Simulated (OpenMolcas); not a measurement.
Multiconfigurational calculation for Co³⁺

- system: Co³⁺, among 5 point charges of −2 e at 2.04 Å, square pyramid (C4v), axial distortion 1.25, whose field is part of the energies.
- method: state-averaged SS-CASPT2, IPEA shift 0.25, imaginary shift 0.1 hartree, closed shells 3s 3p correlated, active space 6 electrons in the shell 3d, basis ANO-RCC-VDZP, DKH2 scalar Hamiltonian, spin-orbit coupling by RASSI with atomic mean-field integrals (OpenMolcas)

Results in brief:

- outcome: converged
- energy of the lowest spin-free term: −1397.65674 hartree
- energy of the lowest spin-orbit level: −1397.65800 hartree
- CASPT2 correlation energy: −0.3119 hartree
- largest spread among components of a term: 0.0 cm⁻¹
- lowest reference weight: 0.946
- hardware: 1 thread of Arm Neoverse V1, 112 GiB of memory available, shared host
- wall time: 9.4 s

Remarks:

Caveats: point charges lack covalency, field too small at true ligand charges; small active space favours high spin, ground spin may be wrong.

The input:
```
&GATEWAY
Coord
1

Co 0.0 0.0 0.0
Basis=ANO-RCC-VDZP
Group=NoSym
NoMove
AngMom=0.0 0.0 0.0
AMFI
XField
5 Angstrom 0
2.040000 0.000000 0.000000 -2.000000
0.000000 2.040000 0.000000 -2.000000
-2.040000 0.000000 0.000000 -2.000000
0.000000 -2.040000 0.000000 -2.000000
0.000000 0.000000 2.550000 -2.000000
&SEWARD
&RASSCF
FileOrb=start.orb
Symmetry=1
Spin=5
nActEl=6 0 0
Inactive=9
Ras2=5
CIRoot=5 5 1
SDav=5
CIMx=300
Iter=120 100
PrWF=0.3
OrbListing=Nothing
MaxOrb=0
>>> COPY $Project.JobIph JOB001
&RASSCF
FileOrb=start.orb
Symmetry=1
Spin=3
nActEl=6 0 0
Inactive=9
Ras2=5
CIRoot=45 45 1
SDav=45
CIMx=300
Iter=120 100
PrWF=0.3
OrbListing=Nothing
MaxOrb=0
>>> COPY $Project.JobIph JOB002
&RASSCF
FileOrb=start.orb
Symmetry=1
Spin=1
nActEl=6 0 0
Inactive=9
Ras2=5
CIRoot=50 50 1
SDav=50
CIMx=300
Iter=120 100
PrWF=0.3
OrbListing=Nothing
MaxOrb=0
>>> COPY $Project.JobIph JOB003
&RASSI
NrOfJobIphs=3 5 45 50
1 2 3 4 5
1 2 3 4 5 6 7 8 9 10 11 12 13 14 15 16 17 18 19 20 21 22 23 24 25 26 27
28 29 30 31 32 33 34 35 36 37 38 39 40 41 42 43 44 45
1 2 3 4 5 6 7 8 9 10 11 12 13 14 15 16 17 18 19 20 21 22 23 24 25 26 27
28 29 30 31 32 33 34 35 36 37 38 39 40 41 42 43 44 45 46 47 48 49 50
IphNames
JOB001
JOB002
JOB003
EJob
SpinOrbit
DIPRint=1.0
SOCoupling=1000.0
Subsets=2
Property=9
'ANGMOM' 1 'ANGMOM' 2 'ANGMOM' 3 'MLTPL  1' 1 'MLTPL  1' 2 'MLTPL  1' 3
'AMFI' 1 'AMFI' 2 'AMFI' 3
SOProperty=3
'ANGMOM' 1 'ANGMOM' 2 'ANGMOM' 3
>>> COPY JOB001 $Project.JobIph
&CASPT2
Multistate=5 1 2 3 4 5
NoMult
Frozen=5
IPEA=0.25
Imaginary=0.1
MaxIter=60
WThr=0.0 0.3 0.05
PrWF=0.5
NoMix
>>> COPY JOB002 $Project.JobIph
&CASPT2
Multistate=45 1 2 3 4 5 6 7 8 9 10 11 12 13 14 15 16 17 18 19 20 21 22
23 24 25 26 27 28 29 30 31 32 33 34 35 36 37 38 39 40 41 42 43 44 45
NoMult
Frozen=5
IPEA=0.25
Imaginary=0.1
MaxIter=60
WThr=0.0 0.3 0.05
PrWF=0.5
NoMix
>>> COPY JOB003 $Project.JobIph
&CASPT2
Multistate=50 1 2 3 4 5 6 7 8 9 10 11 12 13 14 15 16 17 18 19 20 21 22
23 24 25 26 27 28 29 30 31 32 33 34 35 36 37 38 39 40 41 42 43 44 45 46
47 48 49 50
NoMult
Frozen=5
IPEA=0.25
Imaginary=0.1
MaxIter=60
WThr=0.0 0.3 0.05
PrWF=0.5
NoMix
```

The file start.orb holds starting orbitals from an earlier step. A driver script formed the levels outside the program, from RASSI's spin-orbit matrix and the CASPT2 energies (for multi-state variants, the effective Hamiltonian), averaged over the components of each term or state. The log and the time are those of the CASPT2 step.

Launched with:
```bash
OMP_NUM_THREADS=1 MOLCAS_MEM=1689 MOLCAS_PROJECT=a pymolcas a.inp > a.log  # once for each step of the input, in one work folder
```

Output (extracts):
```
--- CASPT2 ---
Orbital specifications:
      -----------------------

      Symmetry species                           1
                                                 a
      Frozen orbitals                            5
      Inactive orbitals                          4
      Active orbitals                            5
      Secondary orbitals                        20
      Deleted orbitals                           0
      Number of basis functions                 34
Type of calculation                        SS-CASPT2
      Fock operator                              state-specific
      IPEA shift                                 0.25
      Real shift                                 0.00
      Imaginary shift                            0.10
      The input orbitals will be transformed to quasi-canonical
Reference energy:       -1397.3448050050
      E2 (Non-variational):      -0.3118483456
      Shift correction:          -0.0000879273
      E2 (Variational):          -0.3119362729
      Total energy:           -1397.6567412778
      Residual norm:              0.0000003165
      Reference weight:           0.95572
      Contributions to the CASPT2 correlation energy
      Active & Virtual Only:         -0.0955721749
      One Inactive Excited:          -0.1502640707
      Two Inactive Excited:          -0.0660120999
Reference energy:       -1397.3386111537
      E2 (Non-variational):      -0.3108368463
      Shift correction:          -0.0000901020
      E2 (Variational):          -0.3109269483
      Total energy:           -1397.6495381020
      Residual norm:              0.0000002463
      Reference weight:           0.95593
      Contributions to the CASPT2 correlation energy
      Active & Virtual Only:         -0.0948363472
      One Inactive Excited:          -0.1499876269
      Two Inactive Excited:          -0.0660128722
::    CASPT2 Root  1     Total energy:  -1397.65674128
::    CASPT2 Root  2     Total energy:  -1397.64953810
::    CASPT2 Root  3     Total energy:  -1397.64953810
::    CASPT2 Root  4     Total energy:  -1397.62260474
::    CASPT2 Root  5     Total energy:  -1397.60548473
--- CASPT2 ---
Orbital specifications:
      -----------------------

      Symmetry species                           1
                                                 a
      Frozen orbitals                            5
      Inactive orbitals                          4
      Active orbitals                            5
      Secondary orbitals                        20
      Deleted orbitals                           0
      Number of basis functions                 34
Type of calculation                        SS-CASPT2
      Fock operator                              state-specific
      IPEA shift                                 0.25
      Real shift                                 0.00
      Imaginary shift                            0.10
      The input orbitals will be transformed to quasi-canonical
Reference energy:       -1397.2249725269
      E2 (Non-variational):      -0.3155961279
      Shift correction:          -0.0000942274
      E2 (Variational):          -0.3156903553
      Total energy:           -1397.5406628822
      Residual norm:              0.0000000931
      Reference weight:           0.95553
      Contributions to the CASPT2 correlation energy
      Active & Virtual Only:         -0.0951313630
      One Inactive Excited:          -0.1571295833
      Two Inactive Excited:          -0.0633351817
Reference energy:       -1397.2249725269
      E2 (Non-variational):      -0.3155961285
      Shift correction:          -0.0000942274
      E2 (Variational):          -0.3156903559
      Total energy:           -1397.5406628828
      Residual norm:              0.0000000931
      Reference weight:           0.95553
      Contributions to the CASPT2 correlation energy
      Active & Virtual Only:         -0.0951313632
      One Inactive Excited:          -0.1571295839
      Two Inactive Excited:          -0.0633351814
::    CASPT2 Root  1     Total energy:  -1397.54066288
::    CASPT2 Root  2     Total energy:  -1397.54066288
::    CASPT2 Root  3     Total energy:  -1397.54108850
::    CASPT2 Root  4     Total energy:  -1397.53959615
::    CASPT2 Root  5     Total energy:  -1397.53819471
::    CASPT2 Root  6     Total energy:  -1397.53819471
::    CASPT2 Root  7     Total energy:  -1397.53629584
::    CASPT2 Root  8     Total energy:  -1397.53331428
::    CASPT2 Root  9     Total energy:  -1397.53042678
::    CASPT2 Root 10     Total energy:  -1397.53042678
::    CASPT2 Root 11     Total energy:  -1397.52919900
::    CASPT2 Root 12     Total energy:  -1397.53200385
::    CASPT2 Root 13     Total energy:  -1397.53200385
::    CASPT2 Root 14     Total energy:  -1397.53082223
::    CASPT2 Root 15     Total energy:  -1397.52763143
::    CASPT2 Root 16     Total energy:  -1397.52737213
::    CASPT2 Root 17     Total energy:  -1397.52180802
::    CASPT2 Root 18     Total energy:  -1397.52180802
::    CASPT2 Root 19     Total energy:  -1397.51622900
::    CASPT2 Root 20     Total energy:  -1397.51622900
::    CASPT2 Root 21     Total energy:  -1397.51346583
::    CASPT2 Root 22     Total energy:  -1397.50905468
::    CASPT2 Root 23     Total energy:  -1397.50090462
::    CASPT2 Root 24     Total energy:  -1397.50090462
::    CASPT2 Root 25     Total energy:  -1397.49922524
::    CASPT2 Root 26     Total energy:  -1397.48820253
::    CASPT2 Root 27     Total energy:  -1397.48820253
::    CASPT2 Root 28     Total energy:  -1397.48912127
::    CASPT2 Root 29     Total energy:  -1397.48604083
::    CASPT2 Root 30     Total energy:  -1397.48664579
--- CASPT2 ---
Orbital specifications:
      -----------------------

      Symmetry species                           1
                                                 a
      Frozen orbitals                            5
      Inactive orbitals                          4
      Active orbitals                            5
      Secondary orbitals                        20
      Deleted orbitals                           0
      Number of basis functions                 34
Type of calculation                        SS-CASPT2
      Fock operator                              state-specific
      IPEA shift                                 0.25
      Real shift                                 0.00
      Imaginary shift                            0.10
      The input orbitals will be transformed to quasi-canonical
Reference energy:       -1397.1723973621
      E2 (Non-variational):      -0.3185355548
      Shift correction:          -0.0000900383
      E2 (Variational):          -0.3186255931
      Total energy:           -1397.4910229552
      Residual norm:              0.0000007012
      Reference weight:           0.95459
      Contributions to the CASPT2 correlation energy
      Active & Virtual Only:         -0.0954025065
      One Inactive Excited:          -0.1642783968
      Two Inactive Excited:          -0.0588546516
Reference energy:       -1397.1719761060
      E2 (Non-variational):      -0.3188470935
      Shift correction:          -0.0000905417
      E2 (Variational):          -0.3189376352
      Total energy:           -1397.4909137412
      Residual norm:              0.0000007301
      Reference weight:           0.95443
      Contributions to the CASPT2 correlation energy
      Active & Virtual Only:         -0.0952866831
      One Inactive Excited:          -0.1654447150
      Two Inactive Excited:          -0.0581156954
::    CASPT2 Root  1     Total energy:  -1397.49102296
::    CASPT2 Root  2     Total energy:  -1397.49091374
::    CASPT2 Root  3     Total energy:  -1397.48627390
::    CASPT2 Root  4     Total energy:  -1397.48627390
::    CASPT2 Root  5     Total energy:  -1397.48075215
::    CASPT2 Root  6     Total energy:  -1397.47343480
::    CASPT2 Root  7     Total energy:  -1397.48098508
::    CASPT2 Root  8     Total energy:  -1397.48098508
::    CASPT2 Root  9     Total energy:  -1397.48146177
::    CASPT2 Root 10     Total energy:  -1397.47814713
::    CASPT2 Root 11     Total energy:  -1397.47547226
::    CASPT2 Root 12     Total energy:  -1397.47547226
::    CASPT2 Root 13     Total energy:  -1397.47430896
::    CASPT2 Root 14     Total energy:  -1397.46331448
::    CASPT2 Root 15     Total energy:  -1397.46679280
::    CASPT2 Root 16     Total energy:  -1397.46413571
::    CASPT2 Root 17     Total energy:  -1397.46413571
::    CASPT2 Root 18     Total energy:  -1397.46172998
::    CASPT2 Root 19     Total energy:  -1397.45274136
::    CASPT2 Root 20     Total energy:  -1397.45274136
::    CASPT2 Root 21     Total energy:  -1397.45344173
::    CASPT2 Root 22     Total energy:  -1397.45164788
::    CASPT2 Root 23     Total energy:  -1397.46625662
::    CASPT2 Root 24     Total energy:  -1397.45333756
::    CASPT2 Root 25     Total energy:  -1397.45005128
::    CASPT2 Root 26     Total energy:  -1397.43881018
::    CASPT2 Root 27     Total energy:  -1397.43881018
::    CASPT2 Root 28     Total energy:  -1397.42626865
::    CASPT2 Root 29     Total energy:  -1397.42626865
::    CASPT2 Root 30     Total energy:  -1397.41310777
```

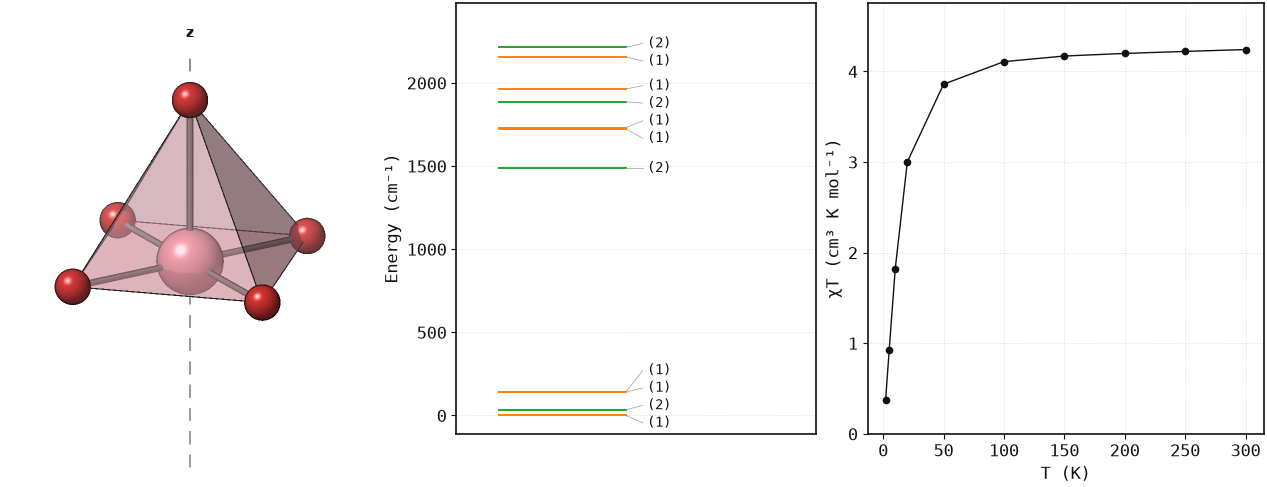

Figure 1. Co³⁺ (3d⁶) among 5 point charges of −2 e at 2.04 Å, arranged as: square pyramid (C4v), axial distortion 1.25, with its levels and susceptibility. Labels give the representation in O, Td, D4 or D3 as the site allows (double group for half-integer spin) where it could be assigned and, in brackets, the degeneracy; spin-free states, where drawn, share the zero of the spin-orbit levels. Powder susceptibility by Van Vleck's formula. The ground level is non-degenerate, 100 % from states of spin multiplicity 5. The next level lies at 33 cm⁻¹. χT is 0.372 cm³ K mol⁻¹ at 2 K and 4.24 at 300 K, an effective moment of 5.83 μB.
